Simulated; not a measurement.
**Run report: AsF₃, geometry relaxation (part 1 of 3)**

- system: AsF₃ (16 atoms in the cell)
- method: DFT, r2SCAN, plane-wave PAW, default files, scalar-relativistic, no spin polarisation

The structure derives from a Materials Project entry. It belongs to a series of runs on one base structure; here: functional r2SCAN, ions relaxed at fixed cell. Figures and captions count atoms from 1; the log counts them from 0 in places.

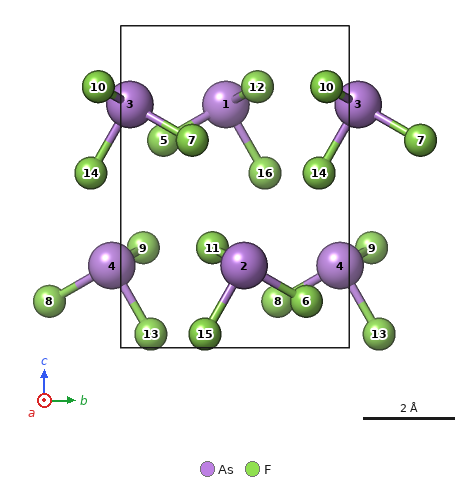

*The structure as given in the input (ball-and-stick view of the cell of the calculation, along the a axis; atoms are numbered from 1 in the order of the input).*

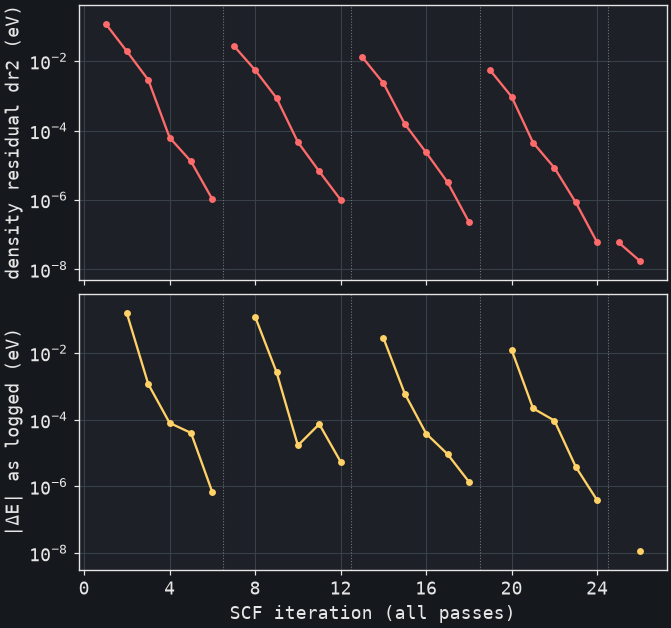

*Convergence of the self-consistent field: density residual dr2 and size of the energy change against the SCF iteration. Dotted lines part the SCF passes that the log prints in full.*

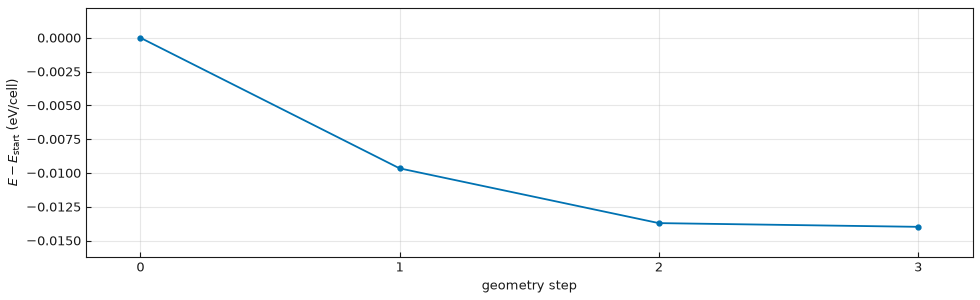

*Progress of the relaxation, step by step (the first geometry is step 0 here and step 1 in the log).*

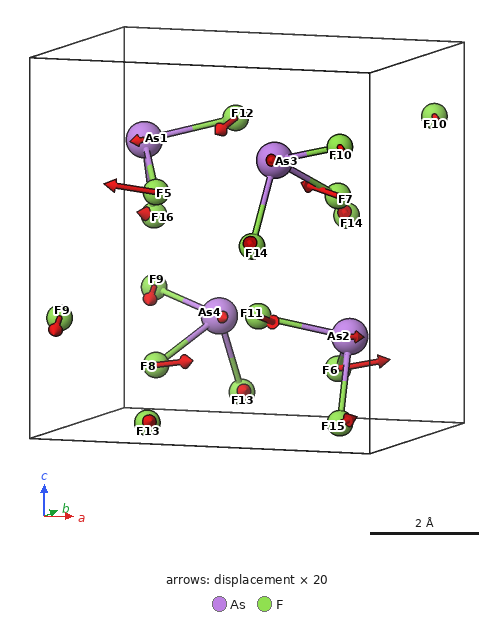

*The starting structure with the displacements as red arrows, magnified 20 times (ball-and-stick view of the cell of the calculation, with bonded neighbours outside it, seen slightly off an axis).*

The largest moves, 0.051 Å, are those of F5, F6, F7 and F8. By element the largest moves are F 0.051 Å, As 0.015 Å. The cell doesn't change. Distances before and after: As1–F16 1.757 → 1.747 Å, As1–F12 1.752 → 1.743 Å. The space group stays Pna2_1 (No. 33). Over 3 geometry steps the energy falls by 14.0 meV per cell of the calculation. The largest force component goes from 0.26 to 0.0094 eV/Å. (Atoms are counted from 1 in the order of the input.)

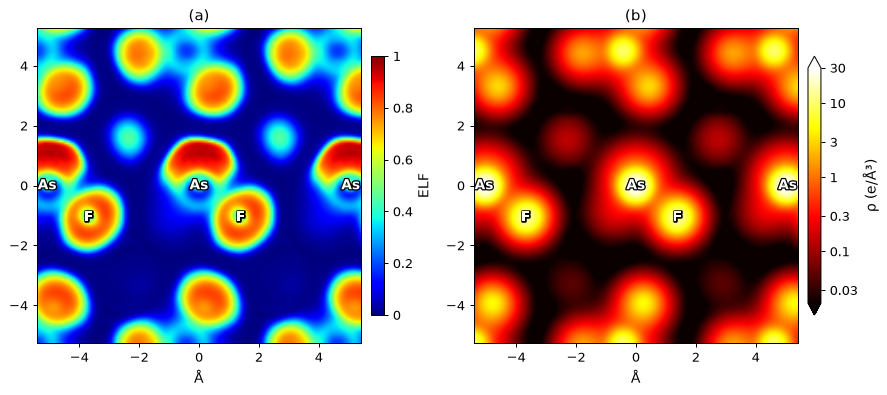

*(a) electron localisation function; (b) valence electron density on the (101̄) plane of the conventional cell.*

Atoms in the plane: As and F. As–F (1.75 Å): ρ is about 1.1 e/Å³ halfway; the ELF peaks at about 0.75 between the atoms. Away from the nuclei the density in this plane falls to 0.008 e/Å³ at its lowest. The fields are those of the smooth PAW valence density.

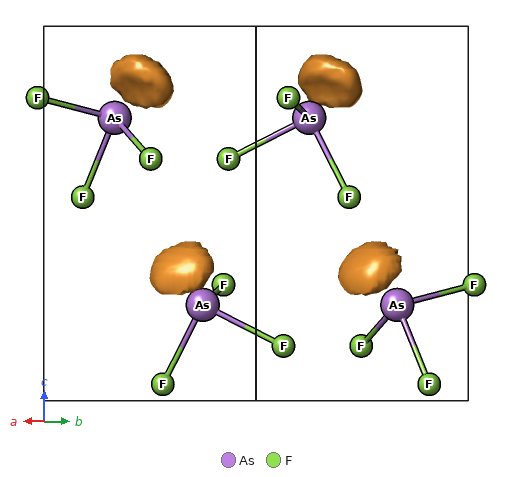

*Isosurface of the electron localisation function at 0.9 (orange), seen along [110]. Only the valence region is drawn (cores and ρ < 0.01 e/Å³ removed). Sticks mark near contacts. The outline is the cell set on symmetry axes.*

Along the contacts the grid gives the following. As–F (1.74 Å): the ELF peaks at about 0.75 between the atoms.

The input that produced these results follows, with the program's output.

Input file:
```yaml
crystal:
  lattice:
    - [6.76293413, 0.0, 0.0]
    - [0.0, 5.06847827, 0.0]
    - [0.0, 0.0, 7.15071229]
  atoms:
    - { symbol: As, position: [0.2091962, 0.46029721, 0.7558717] }
    - { symbol: As, position: [0.7908038, 0.53970279, 0.2558717] }
    - { symbol: As, position: [0.7091962, 0.03970279, 0.7558717] }
    - { symbol: As, position: [0.2908038, 0.96029721, 0.2558717] }
    - { symbol: F, position: [0.31949315, 0.18731848, 0.64480478] }
    - { symbol: F, position: [0.68050685, 0.81268152, 0.14480478] }
    - { symbol: F, position: [0.81949315, 0.31268152, 0.64480478] }
    - { symbol: F, position: [0.18050685, 0.68731848, 0.14480478] }
    - { symbol: F, position: [0.06065915, 0.09848772, 0.31113505] }
    - { symbol: F, position: [0.93934085, 0.90151228, 0.81113505] }
    - { symbol: F, position: [0.56065915, 0.40151228, 0.31113505] }
    - { symbol: F, position: [0.43934085, 0.59848772, 0.81113505] }
    - { symbol: F, position: [0.30965621, 0.13145397, 0.04299047] }
    - { symbol: F, position: [0.69034379, 0.86854603, 0.54299047] }
    - { symbol: F, position: [0.80965621, 0.36854603, 0.04299047] }
    - { symbol: F, position: [0.19034379, 0.63145397, 0.54299047] }
kpoints:
  mp_grid: { grid: [4, 5, 4] }
scf:
  occupations: { method: fermi_dirac, width: 0.01 }
hamiltonian:
  xc: r2scan
  pseudopotentials: { kind: paw }
output:
  forces: true
  stress: true
  populations: true
  efg: { quadrupole_moments_barn: { As: 0.311 }, contact_densities: true }
  write_density: true
  write_potential: true
  elf: true
  volumetric_format: npy
relax:
  f_tol: 0.02
  max_steps: 60
```

Run as:
```bash
dft run input.yaml --threads 4 --pin off --max-ram 8192MiB --backend cpu --events-out ev --progress --plain --runs-dir out
```

Log:
```
Warning: output.stress: scf.convergence.dr2_threshold = 1e-7 eV (the SCF's general default) is looser than the 1.6e-9 eV advised for a printed stress (1e-10 eV for each atom of the cell: 16). What an SCF threshold leaves in a stress goes as its square root, and in the free energy as the threshold itself, and one threshold admits the most on a small cell: of the crystals measured, under no hybrid functional and no lock of the moments, on runs that ended without the residual-converged pass, on stresses that held no estimate of that error, the worst erred by over 100 MPa in a component at 1e-7 eV an atom and by under 5 at 1e-10. Every solve of this run answers to scf.convergence.dr2_threshold, and the tensor of one is reported: a single SCF on the reported geometry and on this run's grids (its basis.xc_grid and basis.ecutrho_ratio typed), with scf.convergence.dr2_threshold at 1.6e-9 eV or tighter, prints it and tightens no other solve. Else set scf.convergence.dr2_threshold to 1.6e-9 eV or tighter. The threshold is an SCF's pass mark: one that does not reach it within its budget of iterations ends unconverged, or closes short of it on a stop that the run arms, and scf.convergence.dr2_threshold's page says what that costs each kind of run
Engine: dft, aarch64-unknown-linux-gnu
Pseudopotentials: kind: paw
Pseudopotential: As, paw, valence charge 15, recommended cutoff 500 eV (meta_gga), As.paw
Pseudopotential: F, paw, valence charge 7, recommended cutoff 500 eV (meta_gga), F.paw
Functional definition: r2SCAN
  parameter k0 = 0.174
  parameter k1 = 0.065
  parameter a1 = 4.9479
  exchange = r2scan_x(k0 = k0, k1 = k1, a1 = a1)
  correlation = r2scan_c
Crystal: 16 atoms, lattice volume = 245.111 Å³
Basis set: ecut = 500 eV, 6189 PW (Γ), exchange–correlation on 200×160×216 points (64 copies of the dense FFT grid, shifted against one another)
Bands: 88, of which v1, the nominal top of the filled ones, is band 72 counted from 1 (71 counted from 0)
Symmetry: 4 space group operations
Space group: Pna21 (ITA 33), of the structure as read, at distance tolerance 6.3e-5 Å
k-points: 27 of 80 (time reversal used)
Non-local potential: As, projectors of the file, l = 0: 2, l = 1: 2, l = 2: 3, l = 3: 1
Non-local potential: F, projectors of the file, l = 0: 2, l = 1: 2, l = 2: 1
PAW form: soft (Blöchl's): semilocal exchange-correlation on the pseudo side does not see the compensation charge
PAW frozen core: As, regenerated for the run's functional (the file was generated under x = pbe(κ = 0.804, μ = 0.2195149727645171), c = pbe(β = 0.06672455060314922))
PAW frozen core: F, regenerated for the run's functional (the file was generated under x = pbe(κ = 0.804, μ = 0.2195149727645171), c = pbe(β = 0.06672455060314922))
PAW one-centre angular grid: As, 590 points (default); XC on 160 Gauss nodes
PAW one-centre angular grid: F, 302 points (default); XC on 160 Gauss nodes
Initial density: superposition of atomic densities (neutral atoms: chi_scale 0, normalization atom), corrected by the library's trained network
Initial wavefunctions: pseudopotential atomic-orbital guess
Functional: x = r2scan, c = r2scan; τ floored in thin density (d = 2e-4 eV/Å³)
SCF iter   1: F=—  HF=-29176.724727 eV  |F-HF|=—  |Δ(HF+E_count)|=         —  Δρ=7.50e-3  dr2=1.22e-1  dr2_τ=5.49e-1  ethr=1.77e-3  ⟨swp⟩=6.0  Hψ=9362  notcnv=0  defer=15
preconditioner: auto → Resta (q_TF=auto, 2.497 Å⁻¹)  ε∞=3.0  [insulator: Δε(μ)=5.810 eV  Ē_g=17.129 eV  σ=0.010 eV  W_gap=1.00  n_scr=64 (ndim 8)  ℏωp=24.2 eV  f_vac=0.202  D(μ)=0.00/eV (n_scr^D=0)  ε∞_Penn≈3.0]
SCF iter   2: F=—  HF=-29176.880090 eV  |F-HF|=—  |Δ(HF+E_count)|=   1.55e-1  Δρ=3.91e-3  dr2=1.93e-2  dr2_τ=2.69e-3  ethr=8.51e-5  ⟨swp⟩=3.0  Hψ=4566  notcnv=0  defer=228
SCF iter   3: F=—  HF=-29176.881269 eV  |F-HF|=—  |Δ(HF+E_count)|=   1.18e-3  Δρ=1.32e-3  dr2=2.91e-3  dr2_τ=2.78e-4  ethr=1.34e-5  ⟨swp⟩=3.0  Hψ=3432  notcnv=0  defer=228
SCF iter   4: F=—  HF=-29176.881189 eV  |F-HF|=—  |Δ(HF+E_count)|=   8.04e-5  Δρ=2.06e-4  dr2=6.29e-5  dr2_τ=7.38e-6  ethr=2.02e-6  ⟨swp⟩=2.0  Hψ=3432  notcnv=0  defer=228
SCF iter   5: F=—  HF=-29176.881229 eV  |F-HF|=—  |Δ(HF+E_count)|=   4.04e-5  Δρ=8.23e-5  dr2=1.30e-5  dr2_τ=8.80e-7  ethr=4.37e-8  ⟨swp⟩=2.0  Hψ=3552  notcnv=0  defer=228
SCF iter   6: F=-29176.881228 eV  HF=-29176.881229 eV  |F-HF|=6.55e-7  |Δ(HF+E_count)|=   6.69e-7  Δρ=2.49e-5  dr2=1.05e-6  dr2_τ=8.98e-8  ethr=6.94e-9  ⟨swp⟩=9.0  Hψ=17816  notcnv=0
SCF 1 converged in 6 iterations: F = -29176.881228 eV  dr2 = 1.05e-6
  greatest PAW one-centre occupation: 0.999 electrons in one spin orbital (limit 2), on the As atom at site 0 (counted from 0), in its partial waves of l = 2
relax step   1: F+E_penalty+E_count = -29176.88122785 eV  Δ(F+E_penalty+E_count) = +0.000e0 eV  max|allowed force component| = 2.649e-1 eV/Å  Δτ_max = 0.0000 Å  (6 SCF iters, dr2 threshold 1.00e-5 eV, accepted)
Initial density: handed on by an earlier stage of this run
Initial wavefunctions: those handed on with the density
iter 1 solved again at ethr=1.99e-5 eV; its pass at ethr=3.10e-3 eV (dr2=2.87e-2 eV) is discarded
SCF iter   1: F=—  HF=-29176.763854 eV  |F-HF|=—  |Δ(HF+E_count)|=         —  Δρ=7.44e-3  dr2=2.79e-2  dr2_τ=8.13e-1  ethr=1.99e-5  ⟨swp⟩=2.0  Hψ=7472  notcnv=0  defer=226
preconditioner: auto → Resta (q_TF=auto, 2.497 Å⁻¹)  ε∞=3.0  [insulator: Δε(μ)=5.802 eV  Ē_g=17.014 eV  σ=0.010 eV  W_gap=1.00  n_scr=64 (ndim 8)  ℏωp=24.2 eV  f_vac=0.208  D(μ)=0.00/eV (n_scr^D=0)  ε∞_Penn≈3.0]
SCF iter   2: F=—  HF=-29176.888115 eV  |F-HF|=—  |Δ(HF+E_count)|=   1.24e-1  Δρ=3.36e-3  dr2=5.56e-3  dr2_τ=1.35e-3  ethr=1.94e-5  ⟨swp⟩=3.0  Hψ=3966  notcnv=0  defer=226
SCF iter   3: F=—  HF=-29176.890825 eV  |F-HF|=—  |Δ(HF+E_count)|=   2.71e-3  Δρ=9.84e-4  dr2=8.74e-4  dr2_τ=1.60e-4  ethr=3.86e-6  ⟨swp⟩=2.3  Hψ=3881  notcnv=0  defer=226
SCF iter   4: F=—  HF=-29176.890808 eV  |F-HF|=—  |Δ(HF+E_count)|=   1.70e-5  Δρ=2.46e-4  dr2=4.69e-5  dr2_τ=1.22e-5  ethr=6.07e-7  ⟨swp⟩=2.0  Hψ=3753  notcnv=0  defer=226
SCF iter   5: F=—  HF=-29176.890882 eV  |F-HF|=—  |Δ(HF+E_count)|=   7.43e-5  Δρ=7.06e-5  dr2=6.68e-6  dr2_τ=6.66e-7  ethr=3.26e-8  ⟨swp⟩=2.0  Hψ=3772  notcnv=0  defer=226
SCF iter   6: F=-29176.890887 eV  HF=-29176.890888 eV  |F-HF|=7.22e-7  |Δ(HF+E_count)|=   5.51e-6  Δρ=2.66e-5  dr2=1.02e-6  dr2_τ=1.04e-7  ethr=3.05e-9  ⟨swp⟩=9.0  Hψ=17696  notcnv=0
SCF 2 converged in 6 iterations: F = -29176.890887 eV  dr2 = 1.02e-6
relax step   2: F+E_penalty+E_count = -29176.89088702 eV  Δ(F+E_penalty+E_count) = -9.659e-3 eV  max|allowed force component| = 1.621e-1 eV/Å  Δτ_max = 0.0451 Å  (6 SCF iters, dr2 threshold 4.39e-6 eV, accepted)
```

The run behind this (16 atoms in its input) took 4 min on 4 threads of Arm Neoverse N1, with a peak memory of 1.8 GiB. The host was shared, so the time is rough. The program was a development build.
